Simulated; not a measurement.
Al₂O₃: field-gradient calculation

System: Al₂O₃ (R-3c, 10 atoms in the cell).
Method: DFT, PBE, plane waves, PAW, no spin polarisation.

The structure derives from an entry of the Crystallography Open Database. Figures and captions count atoms from 1; the log counts them from 0 in places.

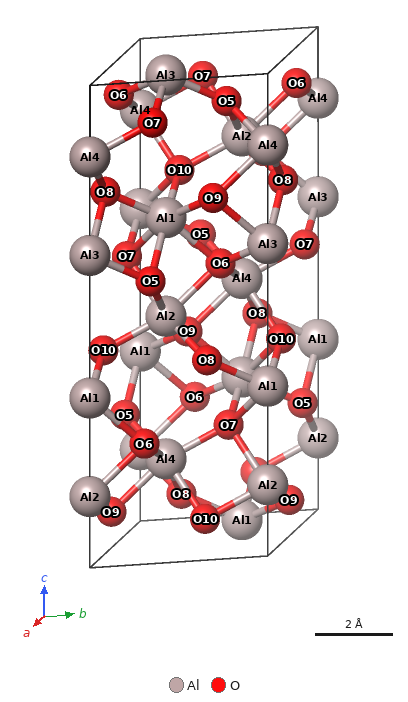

**Figure 1.** The input geometry (ball-and-stick view of the cell 3 times as large as that of the calculation, set on its symmetry axes, seen slightly off an axis; atoms are numbered from 1 in the order of the input).

The input
```yaml
crystal:
  lattice:
    - [2.38025, 1.3742379782, 4.3318666667]
    - [-2.38025, 1.3742379782, 4.3318666667]
    - [0.0, -2.7484759565, 4.3318666667]
  atoms:
    - { symbol: Al, position: [0.35216, 0.35216, 0.35216] }
    - { symbol: Al, position: [0.14784, 0.14784, 0.14784] }
    - { symbol: Al, position: [0.64784, 0.64784, 0.64784] }
    - { symbol: Al, position: [0.85216, 0.85216, 0.85216] }
    - { symbol: O, position: [0.55668, 0.94332, 0.25] }
    - { symbol: O, position: [0.25, 0.55668, 0.94332] }
    - { symbol: O, position: [0.94332, 0.25, 0.55668] }
    - { symbol: O, position: [0.44332, 0.05668, 0.75] }
    - { symbol: O, position: [0.75, 0.44332, 0.05668] }
    - { symbol: O, position: [0.05668, 0.75, 0.44332] }
kpoints:
  mp_grid: { grid: [8, 8, 8], shift: [0.5, 0.5, 0.5] }
scf:
  occupations: { method: fermi_dirac, width: 0.02 }
hamiltonian:
  xc: pbe
  pseudopotentials: { kind: paw, frozen_core: stored }
output:
  forces: true
  stress: true
  populations: true
  efg: { quadrupole_moments_barn: { Al: 0.1466, O: -0.02558 } }
basis:
  xc_grid: 4
  ecutrho_ratio: 6
```

Machine: 4 threads of Intel Xeon @ 2.50GHz (Skylake/Cascade Lake), 189 GiB of memory available, shared host.

Command:
```bash
dft run input.yaml --threads 4 --pin off --max-ram 8192MiB --backend cpu --events-out ev --progress --plain --runs-dir out
```

The program's output
```
Engine: dft, x86_64-unknown-linux-gnu
Pseudopotentials: kind: paw
Pseudopotential: Al, paw, valence charge 3, recommended cutoff 420 eV (normal), Al.paw
Pseudopotential: O, paw, valence charge 6, recommended cutoff 420 eV (normal), O.paw
Functional definition: PBE
  parameter kappa = 0.804
  parameter beta = 0.06672455060314922
  exchange = pbe_x(kappa = kappa, mu = beta*pi^2/3)
  correlation = pbe_c(beta = beta)
Crystal: 10 atoms, lattice volume = 85.018 Å³
Basis set: ecut = 420 eV, 1653 PW (Γ), exchange–correlation on 180×180×180 points (64 copies of the dense FFT grid, shifted against one another)
Bands: 34, of which v1, the nominal top of the filled ones, is band 24 counted from 1 (23 counted from 0)
Symmetry: 12 space group operations
Space group: R-3c (ITA 167), of the structure as read, at distance tolerance 4.4e-5 Å
k-points: 60 of 512
Non-local potential: Al, projectors of the file, l = 0: 2, l = 1: 2, l = 2: 1
Non-local potential: O, projectors of the file, l = 0: 2, l = 1: 2, l = 2: 1
PAW form: soft (Blöchl's): semilocal exchange-correlation on the pseudo side does not see the compensation charge
PAW one-centre angular grid: Al, 110 points (default); XC on 64 Gauss nodes
PAW one-centre angular grid: O, 110 points (default); XC on 64 Gauss nodes
Initial density: superposition of atomic densities (neutral atoms: chi_scale 0, normalization atom), corrected by the library's trained network
Initial wavefunctions: pseudopotential atomic-orbital guess
Functional: x = pbe(κ = 0.804, μ = 0.2195149727645171), c = pbe(β = 0.06672455060314922)
SCF iter   1: F=—  HF=-5569.548963 eV  |F-HF|=—  |Δ(HF+E_count)|=         —  Δρ=1.72e-3  dr2=1.16e-3  ethr=1.77e-3  ⟨swp⟩=7.6  Hψ=10889  notcnv=0  defer=9
preconditioner: auto → Resta (q_TF=auto, 2.480 Å⁻¹)  ε∞=3.5  [insulator: Δε(μ)=6.315 eV  Ē_g=17.588 eV  σ=0.020 eV  W_gap=1.00  n_scr=20 (ndim 8)  ℏωp=27.9 eV  f_vac=0.000  D(μ)=0.00/eV (n_scr^D=0)  ε∞_Penn≈3.5]
SCF iter   2: F=—  HF=-5569.550205 eV  |F-HF|=—  |Δ(HF+E_count)|=   1.24e-3  Δρ=8.84e-4  dr2=2.52e-4  ethr=2.43e-6  ⟨swp⟩=2.2  Hψ=4323  notcnv=0  defer=232
SCF iter   3: F=—  HF=-5569.550767 eV  |F-HF|=—  |Δ(HF+E_count)|=   5.62e-4  Δρ=2.49e-4  dr2=2.81e-5  ethr=5.25e-7  ⟨swp⟩=2.0  Hψ=3112  notcnv=0  defer=232
SCF iter   4: F=—  HF=-5569.550809 eV  |F-HF|=—  |Δ(HF+E_count)|=   4.23e-5  Δρ=4.87e-5  dr2=1.02e-6  ethr=5.85e-8  ⟨swp⟩=2.0  Hψ=2926  notcnv=0  defer=232
iter 5 did not close the SCF: its close was put off for the readings that it lacked (scf_convergence_deferred on its scf_iter line)
SCF iter   5: F=-5569.550810 eV  HF=-5569.550810 eV  |F-HF|=1.10e-8  |Δ(HF+E_count)|=   1.01e-6  Δρ=9.56e-6  dr2=3.39e-8  ethr=2.13e-9  ⟨swp⟩=2.0  Hψ=3213  notcnv=0  defer=232
SCF iter   6: F=-5569.550810 eV  HF=-5569.550810 eV  |F-HF|=1.40e-9  |Δ(HF+E_count)|=   3.08e-9  Δρ=2.25e-6  dr2=2.33e-9  ethr=7.05e-11  ⟨swp⟩=8.3  Hψ=9442  notcnv=0
SCF 1 converged in 6 iterations: F = -5569.550810 eV  dr2 = 2.33e-9
  greatest PAW one-centre occupation: 0.859 electrons in one spin orbital (limit 2), on the O atom at site 9 (counted from 0), in its partial waves of l = 0
SCF converged after 6 iterations
Free energy (F): -5569.550810 eV
Harris-Foulkes:  -5569.550810 eV  (|F-HF|=1.40e-9)
Internal energy: -5569.550810 eV  (E = F + TS)
E sigma→0 (E₀):  -5569.550810 eV
Fermi energy:    10.906496 eV
--- Per-component energies (eV) ---
  E_band       = 66.965592
  E_kinetic    = 1184.759280
  E_local      = -1979.086053  (includes V_loc(G=0)·N_el)
  E_nonlocal   = 324.566367
  E_hartree    = 734.069664
  E_xc         = -613.961845
  E_vxc        = -697.574539  (∫ρ·V_xc dr)
  E_paw        = -2822.170962  (= ΣΔE_a)
  E_vpaw       = -233.841216  (= ΣTr[D̂ρ^β])
  E_aug_tail   = 0.003308  (compensation charges beyond the density's cutoff)
  E_ewald      = -2397.730569
  E_smearing   = -0.000000  (= −TS)
  E_closure    = -0.000000  (closes the sum)
  Σ components = -5569.550810   (vs F -5569.550810, Δ=0.00e0)
--- Forces (eV/Å), atoms counted from 1 ---
  atom   1  Al    -0.00000000     0.00000000    -0.02897404
  atom   2  Al    -0.00000000    -0.00000000     0.02897404
  atom   3  Al     0.00000000    -0.00000000     0.02897404
  atom   4  Al     0.00000000     0.00000000    -0.02897404
  atom   5  O     -0.02509717     0.00000000     0.00000000
  atom   6  O      0.01254859    -0.02173479    -0.00000000
  atom   7  O      0.01254859     0.02173479     0.00000000
  atom   8  O      0.02509717     0.00000000     0.00000000
  atom   9  O     -0.01254859     0.02173479     0.00000000
  atom  10  O     -0.01254859    -0.02173479    -0.00000000
  max |Σ_I F_I| component: 1.04e-17 eV/Å
--- Stress (GPa, compression-positive) ---
        7.537108       0.000000       0.000000
        0.000000       7.537108       0.000000
       -0.000000       0.000000       6.951245
  P = ⅓ Tr σ = 7.3418 GPa (73.418 kbar)
--- PAW observables at the nuclei: V_zz in 10²¹ V/m², potentials from the cell's mean, atoms counted from 1 ---
  atom   1  Al V_zz =    +0.595263   η = 0.0000   by run symmetry: allowed   C_q = +2.1101 MHz
            electrostatic potential = -1231.554801 V   contact ρ = none
  atom   2  Al V_zz =    +0.595263   η = 0.0000   by run symmetry: allowed   C_q = +2.1101 MHz
            electrostatic potential = -1231.554801 V   contact ρ = none
  atom   3  Al V_zz =    +0.595263   η = 0.0000   by run symmetry: allowed   C_q = +2.1101 MHz
            electrostatic potential = -1231.554801 V   contact ρ = none
  atom   4  Al V_zz =    +0.595263   η = 0.0000   by run symmetry: allowed   C_q = +2.1101 MHz
            electrostatic potential = -1231.554801 V   contact ρ = none
  atom   5  O  V_zz =    -3.999349   η = 0.5066   by run symmetry: allowed   C_q = +2.4737 MHz
            electrostatic potential = -625.492301 V   contact ρ = none
  atom   6  O  V_zz =    -3.999349   η = 0.5066   by run symmetry: allowed   C_q = +2.4737 MHz
            electrostatic potential = -625.492301 V   contact ρ = none
  atom   7  O  V_zz =    -3.999349   η = 0.5066   by run symmetry: allowed   C_q = +2.4737 MHz
            electrostatic potential = -625.492301 V   contact ρ = none
  atom   8  O  V_zz =    -3.999349   η = 0.5066   by run symmetry: allowed   C_q = +2.4737 MHz
            electrostatic potential = -625.492301 V   contact ρ = none
  atom   9  O  V_zz =    -3.999349   η = 0.5066   by run symmetry: allowed   C_q = +2.4737 MHz
            electrostatic potential = -625.492301 V   contact ρ = none
  atom  10  O  V_zz =    -3.999349   η = 0.5066   by run symmetry: allowed   C_q = +2.4737 MHz
            electrostatic potential = -625.492301 V   contact ρ = none
--- Band table (eV; the first three rows and the last of 60) ---
  k-point 0: bands = ["-11.4544", "-9.1770", "-8.8674", "-8.8674", "-8.5640", "-8.5640", "0.9085", "1.8545", "2.2259", "2.2259", "3.2922", "3.4602", "3.4602", "4.4575", "4.8197", "6.1754", "6.1754", "6.5274", "6.5274", "7.2590", "7.2590", "7.6638", "7.7052", "7.7052", "14.0445", "16.9177", "18.4887", "19.3041", "19.3041", "19.4626", "20.1718", "20.1718", "20.1966", "21.2805"]
  k-point 1: bands = ["-11.3512", "-9.2364", "-8.9607", "-8.8540", "-8.6339", "-8.5447", "1.0610", "1.6844", "2.0908", "2.6457", "2.9006", "3.4957", "4.0041", "4.8260", "5.0073", "5.7098", "6.2382", "6.4129", "6.5531", "7.0343", "7.1564", "7.3857", "7.6596", "7.6829", "14.4953", "17.2217", "18.2703", "18.9998", "19.2764", "19.2903", "20.2260", "20.2489", "20.6503", "20.9680"]
  k-point 2: bands = ["-11.0956", "-9.4672", "-9.0248", "-8.8631", "-8.7515", "-8.5484", "1.2459", "1.7523", "1.7656", "2.7531", "3.1672", "3.7980", "4.7052", "4.8537", "5.4444", "5.6278", "6.0010", "6.1675", "6.3963", "6.4212", "7.0297", "7.2131", "7.5378", "7.5887", "15.4007", "17.9007", "18.0132", "18.3762", "18.7958", "19.1426", "20.1195", "20.3911", "20.7783", "21.0568"]
  k-point 59: bands = ["-10.4905", "-10.3490", "-8.9562", "-8.8829", "-8.6407", "-8.6090", "2.0587", "2.1204", "3.0257", "3.0552", "3.3653", "3.7374", "3.8909", "4.0626", "5.1959", "5.3939", "5.4200", "5.8477", "6.0573", "6.1952", "7.1899", "7.1953", "7.2959", "7.3446", "16.5667", "16.7605", "18.7533", "18.8395", "19.8979", "19.8990", "20.0644", "20.2812", "20.7179", "20.8728"]
--- Löwdin populations: 10 sites ---
  site symbol       q [e]
     0     Al      1.7068
     1     Al      1.7068
     2     Al      1.7068
     3     Al      1.7068
     4      O      6.7993
     5      O      6.7993
     6      O      6.7993
     7      O      6.7993
     8      O      6.7993
     9      O      6.7993
  spilling = 0.007855 (of n_electrons = 48.000000)
```

File populations.tsv
```
# site	symbol	l	j	q
# orbitals = lowdin
# n_electrons = 48.000000
# spilling = 0.007855
0	Al	0_3S	-	0.480024
0	Al	1_3P	-	1.226738
1	Al	0_3S	-	0.480024
1	Al	1_3P	-	1.226738
2	Al	0_3S	-	0.480024
2	Al	1_3P	-	1.226738
3	Al	0_3S	-	0.480024
3	Al	1_3P	-	1.226738
4	O	0_2S	-	1.612367
4	O	1_2P	-	5.186949
5	O	0_2S	-	1.612367
5	O	1_2P	-	5.186949
6	O	0_2S	-	1.612367
6	O	1_2P	-	5.186949
7	O	0_2S	-	1.612367
7	O	1_2P	-	5.186949
8	O	0_2S	-	1.612367
8	O	1_2P	-	5.186949
9	O	0_2S	-	1.612367
9	O	1_2P	-	5.186949
```

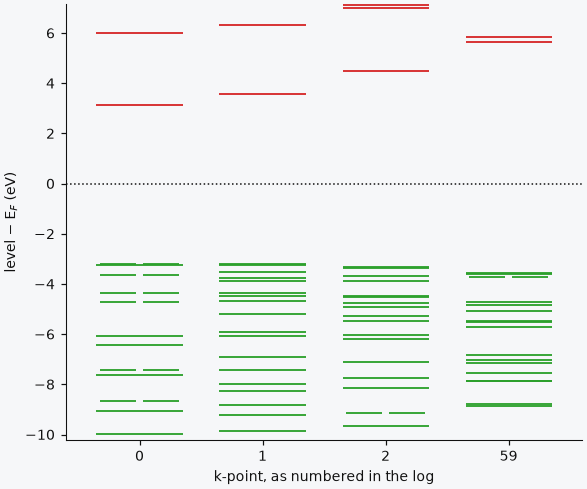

**Figure 2.** Kohn–Sham levels near the Fermi level (dotted) at the few k-points that the log prints; levels within 0.02 eV of each other stand side by side. Among these points the highest filled and lowest empty levels are 6.34 eV apart; the gap on the full mesh, 6.32 eV, has an edge at a point that isn't printed.

Key numbers

| quantity | value |
| --- | --- |
| outcome | converged |
| space group (tolerance 0.01 Å) | R-3c (167) |
| electrons treated | 48 |
| free energy | −5569.5508 eV |
| Fermi energy | 10.906 eV |
| gap on the k-point mesh | 6.32 eV |
| pressure | 7.34 GPa |
| field gradient V_zz (10²¹ V/m²) | Al 0.60, Al 0.60, Al 0.60, Al 0.60, O −4.00, O −4.00, O −4.00, O −4.00 (the first 8 of 10 sites) |
| largest force (length of the vector), held atoms and coordinates included | 0.029 eV/Å |
| wall time | 22 s (CPU time 27 s) |
| peak memory | 0.74 GiB |

Notes

Settings chosen away from the usual ones: basis.xc_grid = 4, basis.ecutrho_ratio = 6, kpoints.mp_grid.shift = [0.5, 0.5, 0.5]. The cell is under a pressure of 7.3 GPa at this level, so it is not at its equilibrium volume.
